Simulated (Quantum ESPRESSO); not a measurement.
# Magnetic state of RbFeF3 from several starts

Aim: find out which collinear order of RbFeF3 costs least.

Calculated with Quantum ESPRESSO 7.5; PBE with U = 4.5 eV on Fe d (ortho-atomic projectors); plane waves with GBRV 1.5 PBE potentials, no spin-orbit coupling.

## 1. The structure

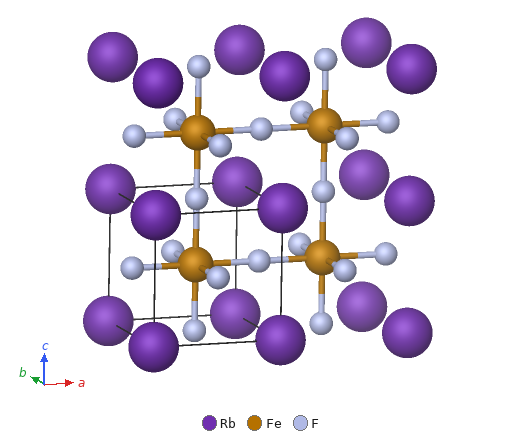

The cell as given, slightly off an axis (rubidium purple, iron orange, fluorine light blue). 2×1×2 cells are drawn. Some periodic images of atoms are drawn too.

The cell comes from Materials Project 2023-11-01, a database of computed structures, and need not be the stable phase.

## 2. Run 1, typed as ferro +

The signs are those of the starting moments on the seeded atoms, the atoms that are given a moment.

The input, pw.in:

```
&CONTROL
  calculation = 'scf'
  prefix = 'pwscf'
  outdir = './tmp'
  pseudo_dir = './pseudo'
  disk_io = 'nowf'
/
&SYSTEM
  ibrav = 0
  celldm(1) = 8
  nat = 5
  ntyp = 3
  ecutwfc = 40
  ecutrho = 280
  nbnd = 34
  occupations = 'smearing'
  smearing = 'fd'
  degauss = 0.00367493
  nspin = 2
  starting_magnetization(1) = 0
  starting_magnetization(2) = 0.25
  starting_magnetization(3) = 0
/
&ELECTRONS
  conv_thr = 1d-08
  electron_maxstep = 150
  mixing_beta = 0.3
/
ATOMIC_SPECIES
Rb     85.4678 rb_pbe_v1.uspp.F.UPF
Fe     55.8450 fe_pbe_v1.5.uspp.F.UPF
F      18.9984 f_pbe_v1.4.uspp.F.UPF
CELL_PARAMETERS alat
   0.9969947006972    0.0000000000000    0.0000000000000
   0.0000000000000    0.9969947006972    0.0000000000000
   0.0000000000000    0.0000000000000    0.9969947006972
ATOMIC_POSITIONS crystal
Rb      0.0000000000    0.0000000000    0.0000000000
Fe      0.5000000000    0.5000000000    0.5000000000
F       0.0000000000    0.5000000000    0.5000000000
F       0.5000000000    0.0000000000    0.5000000000
F       0.5000000000    0.5000000000    0.0000000000
K_POINTS automatic
6 6 6 0 0 0
HUBBARD {ortho-atomic}
U Fe-3d 4.5000
```

The run is started by

```bash
$ OMP_NUM_THREADS=1 mpirun -n 4 pw.x -nk 4 -in pw.in > pw.out
```

What it wrote:

```text
Program PWSCF v.7.5 starts

     Message from routine setup:
     using ibrav=0 with symmetry is DISCOURAGED, use correct ibrav instead

     K-points division:     npool     =       4
     Subspace diagonalization in iterative solution of the eigenvalue problem:

     G-vector sticks info
     --------------------
     sticks:   dense  smooth     PW     G-vecs:    dense   smooth      PW
     Sum        1425     805    241                40243    17269    2945

     Using Slab Decomposition

     bravais-lattice index     =            0
     lattice parameter (alat)  =       8.0000  a.u.
     unit-cell volume          =     507.3977 (a.u.)^3
     number of atoms/cell      =            5
     number of atomic types    =            3
     number of electrons       =        46.00
     number of Kohn-Sham states=           34
     kinetic-energy cutoff     =      40.0000  Ry
     charge density cutoff     =     280.0000  Ry
     scf convergence threshold =      1.0E-08
     mixing beta               =       0.3000
     number of iterations used =            8  plain     mixing
     Exchange-correlation=  SLA  PW   PBX  PBC
                           (   1   4   3   4   0   0   0)
     Hubbard projectors: ortho-atomic
     Hubbard parameters of DFT+U (Dudarev formulation) in eV:
     U(Fe-3d) =  4.5000

     Internal variables: lda_plus_u =T, lda_plus_u_kind = 0

     Internal variables: orbital_resolved =F, hub_pot_fix =F, apply_U = F

     celldm(1)=   8.000000  celldm(2)=   0.000000  celldm(3)=   0.000000
     celldm(4)=   0.000000  celldm(5)=   0.000000  celldm(6)=   0.000000

     crystal axes: (cart. coord. in units of alat)
               a(1) = (   0.996995   0.000000   0.000000 )
               a(2) = (   0.000000   0.996995   0.000000 )
               a(3) = (   0.000000   0.000000   0.996995 )

     reciprocal axes: (cart. coord. in units 2 pi/alat)
               b(1) = (  1.003014  0.000000  0.000000 )
               b(2) = (  0.000000  1.003014  0.000000 )
               b(3) = (  0.000000  0.000000  1.003014 )

     PseudoPot. # 1 for Rb read from file:
     rb_pbe_v1.uspp.F.UPF
     Pseudo is Ultrasoft + core correction, Zval =  9.0
     Generated by new atomic code, or converted to UPF format
     Using radial grid of  881 points,  6 beta functions with:
                l(1) =   0
                l(2) =   0
                l(3) =   1
                l(4) =   1
                l(5) =   2
                l(6) =   2
     Q(r) pseudized with  8 coefficients,  rinner =    1.900   1.900   1.900
                                                       1.900   1.900

     PseudoPot. # 2 for Fe read from file:
     fe_pbe_v1.5.uspp.F.UPF
     Pseudo is Ultrasoft + core correction, Zval = 16.0
     Generated by new atomic code, or converted to UPF format
     Using radial grid of  861 points,  6 beta functions with:
                l(1) =   0
                l(2) =   0
                l(3) =   1
                l(4) =   1
                l(5) =   2
                l(6) =   2
     Q(r) pseudized with  8 coefficients,  rinner =    1.000   1.000   1.000
                                                       1.000   1.000

     PseudoPot. # 3 for F  read from file:
     f_pbe_v1.4.uspp.F.UPF
     Pseudo is Ultrasoft, Zval =  7.0
     Generated by new atomic code, or converted to UPF format
     Using radial grid of  799 points,  4 beta functions with:
                l(1) =   0
                l(2) =   0
                l(3) =   1
                l(4) =   1
     Q(r) pseudized with  8 coefficients,  rinner =    0.950   0.950   0.950

     atomic species   valence    mass     pseudopotential
     Rb                9.00    85.46780     Rb( 1.00)
     Fe               16.00    55.84500     Fe( 1.00)
     F                 7.00    18.99840     F ( 1.00)

     Starting magnetic structure
     atomic species   magnetization
     Rb              0.000
     Fe              0.250
     F               0.000

     48 Sym. Ops., with inversion, found

   Cartesian axes

     site n.     atom                  positions (alat units)
         1        Rb     tau(   1) = (   0.0000000   0.0000000   0.0000000  )
         2        Fe     tau(   2) = (   0.4984974   0.4984974   0.4984974  )
         3        F      tau(   3) = (   0.0000000   0.4984974   0.4984974  )
         4        F      tau(   4) = (   0.4984974   0.0000000   0.4984974  )
         5        F      tau(   5) = (   0.4984974   0.4984974   0.0000000  )

     number of k points=    20  Fermi-Dirac smearing, width (Ry)=  0.0037
                       cart. coord. in units 2pi/alat
        k(    1) = (   0.0000000   0.0000000   0.0000000), wk =   0.0046296
        k(    2) = (   0.0000000   0.0000000   0.1671691), wk =   0.0277778
        k(    3) = (   0.0000000   0.0000000   0.3343381), wk =   0.0277778
        k(    4) = (   0.0000000   0.0000000  -0.5015072), wk =   0.0138889
        k(    5) = (   0.0000000   0.1671691   0.1671691), wk =   0.0555556
        [... 15 further k-points ...]

     Dense  grid:    40243 G-vectors     FFT dimensions: (  45,  45,  45)

     Smooth grid:    17269 G-vectors     FFT dimensions: (  36,  36,  36)

     Check: negative core charge=   -0.000019
     Generating pointlists ...
     new r_m :   0.2908 (alat units)  2.3264 (a.u.) for type    1
     new r_m :   0.2056 (alat units)  1.6450 (a.u.) for type    2
     new r_m :   0.2056 (alat units)  1.6450 (a.u.) for type    3

     Initial potential from superposition of free atoms

     starting charge      44.4945, renormalised to      46.0000

     negative rho (up, down):  3.748E-02 3.749E-02

     STARTING HUBBARD OCCUPATIONS:

     =================== HUBBARD OCCUPATIONS ===================
     ------------------------ ATOM    2 ------------------------
     Tr[ns(  2)] (up, down, total) =   5.00000  0.00000  5.00000
     Atomic magnetic moment for atom   2 =   5.00000
     [... lines left out ...]
     Number of occupied Hubbard levels =    5.0000

     Atomic wfc used for Hubbard projectors are orthogonalized

     Starting wfcs are   35 randomized atomic wfcs

     Self-consistent Calculation

     iteration #  1     ecut=    40.00 Ry     beta= 0.30
     Davidson diagonalization with overlap
     ethr =  1.00E-02,  avg # of iterations =  4.0

     =================== HUBBARD OCCUPATIONS ===================
     ------------------------ ATOM    2 ------------------------
     Tr[ns(  2)] (up, down, total) =   4.95894  0.94107  5.90001
     Atomic magnetic moment for atom   2 =   4.01787
     [... lines left out ...]
     Number of occupied Hubbard levels =    5.9000

     Threshold (ethr) on eigenvalues was too large:
     Diagonalizing with lowered threshold

     Davidson diagonalization with overlap
     ethr =  3.50E-04,  avg # of iterations =  2.2

     negative rho (up, down):  3.680E-02 3.680E-02

     total energy              =    -449.53969007 Ry
     estimated scf accuracy    <       0.17132649 Ry

     total magnetization       =     4.24 Bohr mag/cell
     absolute magnetization    =     4.24 Bohr mag/cell

     iteration #  2     ecut=    40.00 Ry     beta= 0.30
     Davidson diagonalization with overlap
     ethr =  3.72E-04,  avg # of iterations =  2.6

     negative rho (up, down):  3.659E-02 3.659E-02

     total energy              =    -449.57605501 Ry
     estimated scf accuracy    <       0.05064996 Ry

     total magnetization       =     4.00 Bohr mag/cell
     absolute magnetization    =     4.01 Bohr mag/cell

     iteration #  3     ecut=    40.00 Ry     beta= 0.30
     Davidson diagonalization with overlap
     ethr =  1.10E-04,  avg # of iterations =  2.0

     negative rho (up, down):  3.644E-02 3.643E-02

     total energy              =    -449.57850724 Ry
     estimated scf accuracy    <       0.01902689 Ry

     total magnetization       =     4.00 Bohr mag/cell
     absolute magnetization    =     4.01 Bohr mag/cell

     [... further iterations left out ...]

     iteration #  8     ecut=    40.00 Ry     beta= 0.30
     Davidson diagonalization with overlap
     ethr =  9.66E-09,  avg # of iterations =  2.3

     negative rho (up, down):  3.656E-02 3.655E-02

     total energy              =    -449.58142009 Ry
     estimated scf accuracy    <       0.00000204 Ry

     total magnetization       =     4.00 Bohr mag/cell
     absolute magnetization    =     4.03 Bohr mag/cell

     iteration #  9     ecut=    40.00 Ry     beta= 0.30
     Davidson diagonalization with overlap
     ethr =  4.43E-09,  avg # of iterations =  2.5

     negative rho (up, down):  3.655E-02 3.655E-02

     total energy              =    -449.58142093 Ry
     estimated scf accuracy    <       0.00000015 Ry

     total magnetization       =     4.00 Bohr mag/cell
     absolute magnetization    =     4.03 Bohr mag/cell

     iteration # 10     ecut=    40.00 Ry     beta= 0.30
     Davidson diagonalization with overlap
     ethr =  3.25E-10,  avg # of iterations =  2.2

     negative rho (up, down):  3.655E-02 3.655E-02

     total energy              =    -449.58142113 Ry
     estimated scf accuracy    <       0.00000003 Ry

     total magnetization       =     4.00 Bohr mag/cell
     absolute magnetization    =     4.03 Bohr mag/cell

     iteration # 11     ecut=    40.00 Ry     beta= 0.30
     Davidson diagonalization with overlap
     ethr =  6.00E-11,  avg # of iterations =  2.0

     negative rho (up, down):  3.656E-02 3.655E-02

     Magnetic moment per site  (integrated on atomic sphere of radius R)
     atom   1 (R=0.291)  charge=  7.3419  magn= -0.0020
     atom   2 (R=0.206)  charge= 13.4070  magn=  3.5359
     atom   3 (R=0.206)  charge=  6.7007  magn=  0.0624
     atom   4 (R=0.206)  charge=  6.7007  magn=  0.0624
     atom   5 (R=0.206)  charge=  6.7007  magn=  0.0624

     End of self-consistent calculation

     =================== HUBBARD OCCUPATIONS ===================
     ------------------------ ATOM    2 ------------------------
     Tr[ns(  2)] (up, down, total) =   4.96976  1.15534  6.12510
     Atomic magnetic moment for atom   2 =   3.81442
     [... lines left out ...]
     Number of occupied Hubbard levels =    6.1251

     [... lines left out ...]
     the Fermi energy is     8.5443 ev

!    total energy              =    -449.58142129 Ry
     estimated scf accuracy    <          2.8E-09 Ry
     smearing contrib. (-TS)   =      -0.00293547 Ry
     internal energy E=F+TS    =    -449.57848582 Ry

     The total energy is F=E-TS. E is the sum of the following terms:
     one-electron contribution =    -285.32642554 Ry
     hartree contribution      =     164.55231223 Ry
     xc contribution           =     -70.64741489 Ry
     ewald contribution        =    -258.29256115 Ry
     Hubbard energy            =       0.13560353 Ry

     total magnetization       =     4.00 Bohr mag/cell
     absolute magnetization    =     4.03 Bohr mag/cell

     convergence has been achieved in  11 iterations

=------------------------------------------------------------------------------=
   JOB DONE.
=------------------------------------------------------------------------------=
```

The job ended after 12 s (4 MPI ranks of Intel Xeon Platinum 8559C (Emerald Rapids), shared host; peak memory 0.49 GiB).

Spin moment in the atom's sphere by atom:

| atom | spin moment in the atom's sphere (μB) |
| --- | --- |
| Rb1 | 0.00 |
| Fe2 | 3.54 |
| F3 | 0.06 |
| F4 | 0.06 |
| F5 | 0.06 |

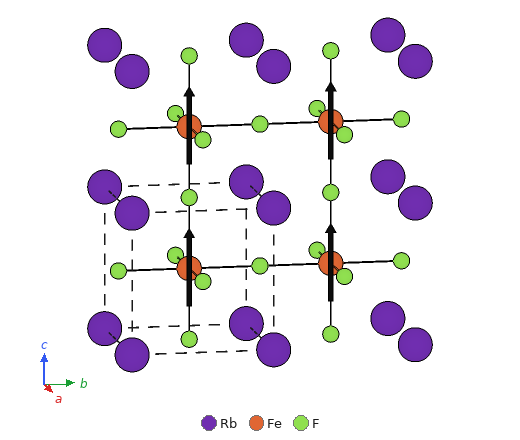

Spin moment in the atom's sphere as arrows, the longest 3.54 μB. Up and down stand for the sign. Arrows give size and sign along the axis of quantisation, drawn up and down the page. 1×2×2 cells are drawn. Some periodic images of atoms are drawn too.

This step gave:

| Item | Value |
| --- | --- |
| smearing term TS | 0.03994 eV |
| magnetization | 4 μB |
| absolute magnetization | 4.031 μB |
| final state | ferromagnetic |

(Part 1 of 3 ends here.)

[Logs and program files are shortened in this print: banners, set-up blocks, solver, clock and traceback lines can be left out without a mark of their own.]

[Logs are printed without paths, hosts, clocks, repeated set-up lines and the standing remarks that a program may print on its own settings, such as how far it seeks lower states.]

[Hosts, paths, dates, database ids (printed as entryN), source tags and the programs' standing remarks are cut or masked in the printed files.]

[Where a cell is said to come from a database of computed structures, the database is the Materials Project.]
